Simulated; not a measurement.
## GaN: field-gradient calculation

- system: GaN (Fm-3m, 2 atoms in the cell)
- method: DFT, r2SCAN, plane-wave PAW, default files, scalar-relativistic, no spin polarisation

It belongs to a series of runs on one base structure; here: functional r2SCAN at the relaxed positions.

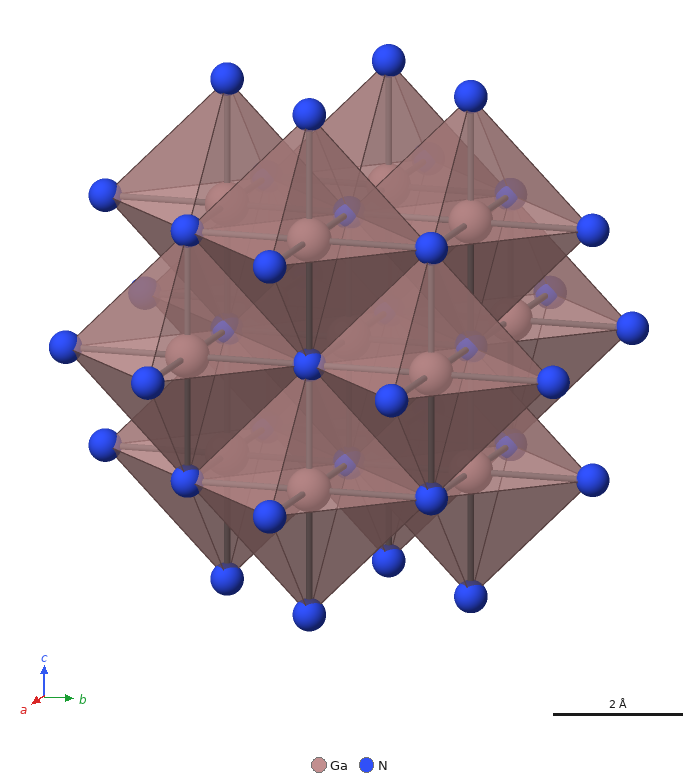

Fig. 1: The structure (polyhedral view of the cell 4 times as large as that of the calculation, set on its symmetry axes, seen slightly off an axis; polyhedra are completed across the faces of the cell).

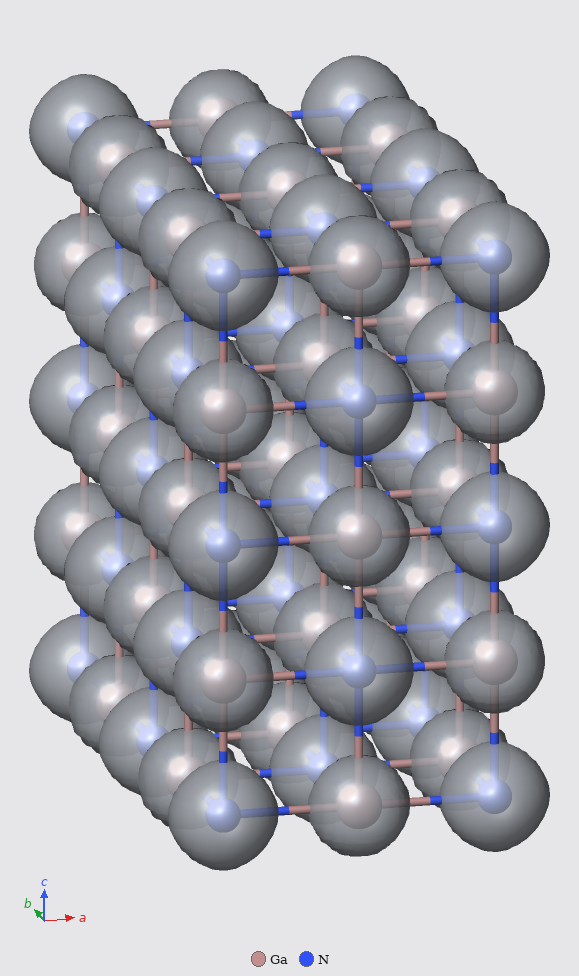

Fig. 2: Isosurface of the valence charge density (pseudo) at 1 e/Å³ (grey), seen slightly off an axis. Sticks mark near contacts. The outline is the cell set on symmetry axes. At this value the density breaks into separate islands; it holds about 70 % of the electrons treated as valence (semicore included). It is pinched off along the Ga–N (1.99 Å) contacts. On the grid the lowest density along these lines, outside the cores, is 0.64 e/Å³ (Ga–N, 1.99 Å). In a PAW calculation such maps are meaningful between the atoms, not at the nuclei.

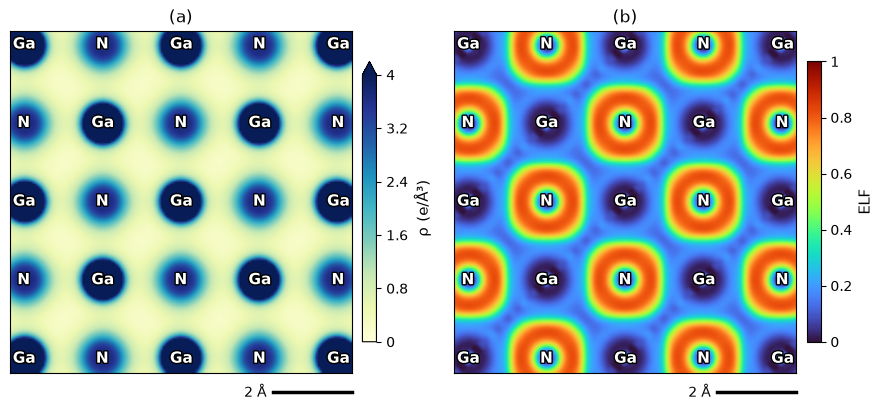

Fig. 3: (a) valence electron density; (b) electron localisation function on the (010) plane of the conventional cell. The section cuts through Ga and N sites. Ga–N (1.99 Å): ρ at the midpoint is about 0.66 e/Å³; the ELF is about 0.40 at the midpoint. Away from the nuclei the density in this plane falls to 0.22 e/Å³ at its lowest.

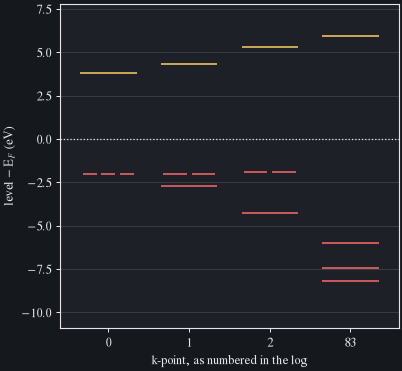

Fig. 4: Kohn–Sham levels near the Fermi level (dotted) at the few k-points that the log prints; levels within 0.02 eV of each other stand side by side. Among these points the highest filled and lowest empty levels are 5.74 eV apart; the gap on the full mesh, 2.53 eV, has an edge at a point that isn't printed.

The input that produced these results follows, with the program's output.

**Input file**
```yaml
crystal:
  lattice:
    - [0.0, 1.9925, 1.9925]
    - [1.9925, 0.0, 1.9925]
    - [1.9925, 1.9925, 0.0]
  atoms:
    - { symbol: Ga, position: [0.5, 0.5, 0.5] }
    - { symbol: "N", position: [0.0, 0.0, 0.0] }
kpoints:
  mp_grid: { grid: [13, 13, 13] }
scf:
  occupations: { method: fermi_dirac, width: 0.02 }
hamiltonian:
  xc: r2scan
  pseudopotentials: { kind: paw }
output:
  forces: true
  stress: true
  populations: true
  efg:
    quadrupole_moments_barn: { Ga: 0.107, "N": 0.02044 }
    contact_densities: true
  write_density: true
  write_potential: true
  elf: true
  volumetric_format: npy
```

Launch command:
```bash
dft run input.yaml --threads 1 --pin off --max-ram 3072MiB --backend cpu --events-out ev --progress --plain --runs-dir out
```

**The program's output**
```
Engine: dft, x86_64-unknown-linux-gnu
Pseudopotentials: kind: paw
Pseudopotential: Ga, paw, valence charge 13, recommended cutoff 500 eV (meta_gga), Ga.paw
Pseudopotential: N, paw, valence charge 5, recommended cutoff 500 eV (meta_gga), N.paw
Functional definition: r2SCAN
  parameter k0 = 0.174
  parameter k1 = 0.065
  parameter a1 = 4.9479
  exchange = r2scan_x(k0 = k0, k1 = k1, a1 = a1)
  correlation = r2scan_c
Crystal: 2 atoms, lattice volume = 15.821 Å³
Basis set: ecut = 500 eV, 411 PW (Γ), exchange–correlation on 96×96×96 points (64 copies of the dense FFT grid, shifted against one another)
Bands: 13, of which v1, the nominal top of the filled ones, is band 9 counted from 1 (8 counted from 0)
Symmetry: 48 space group operations
Space group: Fm-3m (ITA 225), of the structure as read, at distance tolerance 2.5e-5 Å
k-points: 84 of 2197
Non-local potential: Ga, projectors of the file, l = 0: 2, l = 1: 2, l = 2: 3, l = 3: 1
Non-local potential: N, projectors of the file, l = 0: 2, l = 1: 2, l = 2: 1
PAW form: soft (Blöchl's): semilocal exchange-correlation on the pseudo side does not see the compensation charge
PAW frozen core: Ga, regenerated for the run's functional (the file was generated under x = pbe(κ = 0.804, μ = 0.2195149727645171), c = pbe(β = 0.06672455060314922))
PAW frozen core: N, regenerated for the run's functional (the file was generated under x = pbe(κ = 0.804, μ = 0.2195149727645171), c = pbe(β = 0.06672455060314922))
PAW one-centre angular grid: Ga, 590 points (default); XC on 160 Gauss nodes
PAW one-centre angular grid: N, 302 points (default); XC on 160 Gauss nodes
Initial density: superposition of atomic densities (neutral atoms: chi_scale 0, normalization atom), corrected by the library's trained network
Initial wavefunctions: pseudopotential atomic-orbital guess
Functional: x = r2scan, c = r2scan; τ floored in thin density (d = 2e-4 eV/Å³)
SCF iter   1: F=—  HF=-4174.876147 eV  |F-HF|=—  |Δ(HF+E_count)|=         —  Δρ=1.54e-2  dr2=1.19e-2  dr2_τ=1.61e-1  ethr=1.77e-3  ⟨swp⟩=4.8  Hψ=5747  notcnv=0
preconditioner: auto → none  [insulator: Δε(μ)=2.420 eV  Ē_g=22.334 eV  σ=0.020 eV  W_gap=1.00  n_scr=8 (ndim 8)  ℏωp=39.6 eV  f_vac=0.000  D(μ)=0.00/eV (n_scr^D=0)  ε∞_Penn≈4.1]
SCF iter   2: F=—  HF=-4174.964311 eV  |F-HF|=—  |Δ(HF+E_count)|=   8.82e-2  Δρ=7.77e-3  dr2=5.92e-3  dr2_τ=2.26e-4  ethr=6.60e-5  ⟨swp⟩=3.0  Hψ=3026  notcnv=0
SCF iter   3: F=—  HF=-4174.964164 eV  |F-HF|=—  |Δ(HF+E_count)|=   1.47e-4  Δρ=4.50e-3  dr2=1.06e-3  dr2_τ=1.52e-4  ethr=3.29e-5  ⟨swp⟩=3.2  Hψ=2175  notcnv=0
SCF iter   4: F=—  HF=-4174.964150 eV  |F-HF|=—  |Δ(HF+E_count)|=   1.41e-5  Δρ=5.98e-4  dr2=1.86e-5  dr2_τ=9.89e-6  ethr=5.90e-6  ⟨swp⟩=2.9  Hψ=2096  notcnv=0
SCF iter   5: F=—  HF=-4174.964155 eV  |F-HF|=—  |Δ(HF+E_count)|=   5.27e-6  Δρ=1.17e-4  dr2=1.69e-6  dr2_τ=1.26e-7  ethr=1.03e-7  ⟨swp⟩=2.2  Hψ=1684  notcnv=0
SCF iter   6: F=—  HF=-4174.964155 eV  |F-HF|=—  |Δ(HF+E_count)|=   1.21e-7  Δρ=8.68e-5  dr2=1.05e-6  dr2_τ=6.68e-8  ethr=9.36e-9  ⟨swp⟩=2.0  Hψ=1770  notcnv=0
SCF iter   7: F=—  HF=-4174.964154 eV  |F-HF|=—  |Δ(HF+E_count)|=   2.15e-7  Δρ=3.51e-5  dr2=1.73e-7  dr2_τ=2.05e-9  ethr=5.85e-9  ⟨swp⟩=1.5  Hψ=1171  notcnv=0
SCF iter   8: F=-4174.964154 eV  HF=-4174.964154 eV  |F-HF|=5.36e-9  |Δ(HF+E_count)|=   3.93e-8  Δρ=7.63e-6  dr2=8.48e-9  dr2_τ=1.18e-10  ethr=5.56e-10  ⟨swp⟩=7.8  Hψ=5542  notcnv=0
SCF 1 converged in 8 iterations: F = -4174.964154 eV  dr2 = 8.48e-9
  greatest PAW one-centre occupation: 0.997 electrons in one spin orbital (limit 2), on the Ga atom at site 0 (counted from 0), in its partial waves of l = 2
SCF converged after 8 iterations
Free energy (F): -4174.964154 eV
Harris-Foulkes:  -4174.964154 eV  (|F-HF|=5.36e-9)
Internal energy: -4174.964154 eV  (E = F + TS)
E sigma→0 (E₀):  -4174.964154 eV
Fermi energy:    17.606541 eV
--- Per-component energies (eV) ---
  E_band       = 92.281489
  E_kinetic    = 257.567749
  E_local      = -1520.031039  (includes V_loc(G=0)·N_el)
  E_nonlocal   = 481.303212
  E_hartree    = 736.454001
  E_xc         = -124.715932
  E_vxc        = -147.484669  (∫ρ·V_xc dr)
  E_paw        = -2141.887684  (= ΣΔE_a)
  E_vpaw       = -459.716582  (= ΣTr[D̂ρ^β])
  E_aug_tail   = -0.000046  (compensation charges beyond the density's cutoff)
  E_vtau       = 7.735837  (kinetic-family band-sum trace: ∫τ·v_τ [+ j·A + Jᵃ·Aᵃ] dr)
  E_ewald      = -1862.971781
  E_core_change = -0.682634  (= ΣΔE_core)
  E_smearing   = -0.000000  (= −TS)
  E_closure    = 0.000000  (closes the sum)
  Σ components = -4174.964154   (vs F -4174.964154, Δ=0.00e0)
--- Forces (eV/Å), atoms counted from 1 ---
  atom   1  Ga     0.00000000     0.00000000    -0.00000000
  atom   2  N     -0.00000000     0.00000000    -0.00000000
  max |Σ_I F_I| component: 3.05e-29 eV/Å
--- Stress (GPa, compression-positive) ---
       60.453432       0.000000      -0.000000
        0.000000      60.453432       0.000000
       -0.000000       0.000000      60.453432
  P = ⅓ Tr σ = 60.4534 GPa (604.534 kbar)
--- PAW observables at the nuclei: V_zz in 10²¹ V/m², potentials from the cell's mean, atoms counted from 1 ---
  atom   1  Ga V_zz =    +0.000000   η = 0.0000   by run symmetry: forbidden   C_q = +0.0000 MHz
            electrostatic potential = -4142.314871 V   contact ρ = 187217.574223 e/Å³
  atom   2  N  V_zz =    -0.000000   η = 0.0000   by run symmetry: forbidden   C_q = -0.0000 MHz
            electrostatic potential = -526.029770 V   contact ρ = 1410.151445 e/Å³
--- Band table (eV; the first three rows and the last of 84) ---
  k-point 0: bands = ["-3.6730", "1.8329", "1.8329", "1.8329", "1.9573", "1.9573", "15.5765", "15.5765", "15.5765", "21.4246", "32.7578", "32.7578", "32.7578"]
  k-point 1: bands = ["-3.5347", "1.8228", "1.8419", "1.8419", "1.9409", "1.9409", "14.9027", "15.6032", "15.6032", "21.9356", "31.0038", "32.6545", "32.6545"]
  k-point 2: bands = ["-3.1268", "1.7933", "1.8221", "1.8221", "1.9411", "1.9411", "13.3635", "15.6809", "15.6809", "22.9098", "29.2046", "31.7590", "31.7590"]
  k-point 83: bands = ["-0.7439", "1.7615", "1.7615", "1.8529", "2.2613", "4.7115", "9.4306", "10.1463", "11.6358", "23.5759", "28.2822", "28.3391", "29.7970"]
--- Löwdin populations: 2 sites ---
  site symbol       q [e]
     0     Ga     12.0669
     1      N      5.8792
  spilling = 0.002997 (of n_electrons = 18.000000)
```

**File populations.tsv**
```
# site	symbol	l	j	q
# orbitals = lowdin
# n_electrons = 18.000000
# spilling = 0.002997
0	Ga	0_4S	-	0.667455
0	Ga	1_4P	-	1.413729
0	Ga	2_3D	-	9.985675
1	N	0_2S	-	1.409785
1	N	1_2P	-	4.469406
```

**File rho_z.tsv**
```
# z_ang	rho[e/angstrom^3]
# format = dft-planar-average/11
# lattice	0.000000000	1.992500000	1.992500000
# lattice	1.992500000	0.000000000	1.992500000
# lattice	1.992500000	1.992500000	0.000000000
# sites	2
# site	31	1.992500000	1.992500000	1.992500000
# site	7	0.000000000	0.000000000	0.000000000
0.000000	8.794577e-1
0.117409	8.690750e-1
0.234818	8.373432e-1
0.352228	7.856412e-1
0.469637	7.234509e-1
0.587046	6.711932e-1
0.704455	6.600513e-1
0.821864	7.350055e-1
0.939274	9.545015e-1
1.056683	1.360313e0
1.174092	1.905868e0
1.291501	2.405283e0
1.408910	2.611133e0
1.526319	2.405283e0
1.643729	1.905868e0
1.761138	1.360313e0
1.878547	9.545015e-1
1.995956	7.350055e-1
2.113365	6.600513e-1
2.230775	6.711932e-1
2.348184	7.234509e-1
2.465593	7.856412e-1
2.583002	8.373432e-1
2.700411	8.690750e-1
```

**File v_z.tsv**
```
# z_ang	v_es[eV]	v_tot[eV]
# format = dft-planar-average/11
# xc	r2scan
# density_cutoff_ev	2000
# datasets	Ga=:simpson_from_first_knot:soft:shift=0	N=:simpson_from_first_knot:soft:shift=0
# lattice	0.000000000	1.992500000	1.992500000
# lattice	1.992500000	0.000000000	1.992500000
# lattice	1.992500000	1.992500000	0.000000000
# sites	2
# site	31	1.992500000	1.992500000	1.992500000
# site	7	0.000000000	0.000000000	0.000000000
0.000000	6.399182e0	-7.936859e0
0.117409	6.562190e0	-7.744210e0
0.234818	6.958779e0	-7.312124e0
0.352228	7.424449e0	-6.814748e0
0.469637	7.864642e0	-6.253018e0
0.587046	8.241640e0	-5.622937e0
0.704455	8.496141e0	-5.024423e0
0.821864	8.521374e0	-4.689476e0
0.939274	8.251186e0	-4.787263e0
1.056683	7.815227e0	-5.075679e0
1.174092	7.454274e0	-5.204856e0
1.291501	7.241110e0	-5.224511e0
1.408910	7.167316e0	-5.238331e0
1.526319	7.241110e0	-5.224511e0
1.643729	7.454274e0	-5.204856e0
1.761138	7.815227e0	-5.075679e0
1.878547	8.251186e0	-4.787263e0
1.995956	8.521374e0	-4.689476e0
2.113365	8.496141e0	-5.024423e0
2.230775	8.241640e0	-5.622937e0
2.348184	7.864642e0	-6.253018e0
2.465593	7.424449e0	-6.814748e0
2.583002	6.958779e0	-7.312124e0
2.700411	6.562190e0	-7.744210e0
```

**Summary**

```json
{"quantity": "outcome", "value": "converged"}
{"quantity": "space group (tolerance 0.01 Å)", "value": "Fm-3m (225)"}
{"quantity": "electrons treated", "value": "18"}
{"quantity": "free energy", "value": "−4174.9642 eV"}
{"quantity": "Fermi energy", "value": "17.607 eV"}
{"quantity": "gap on the k-point mesh", "value": "2.53 eV"}
{"quantity": "pressure", "value": "60.45 GPa"}
{"quantity": "field gradient V_zz (10²¹ V/m²)", "value": "zero at all sites"}
{"quantity": "largest force (length of the vector)", "value": "under 0.001 eV/Å"}
{"quantity": "hardware", "value": "1 thread of Intel Xeon (Granite Rapids), 64 GiB of memory available, shared host"}
{"quantity": "wall time", "value": "3 s"}
{"quantity": "peak memory", "value": "0.41 GiB"}
```

**Notes**

The source structure is a doubtful database entry. The cell is under a pressure of 60 GPa at this level, so it is not at its equilibrium volume.
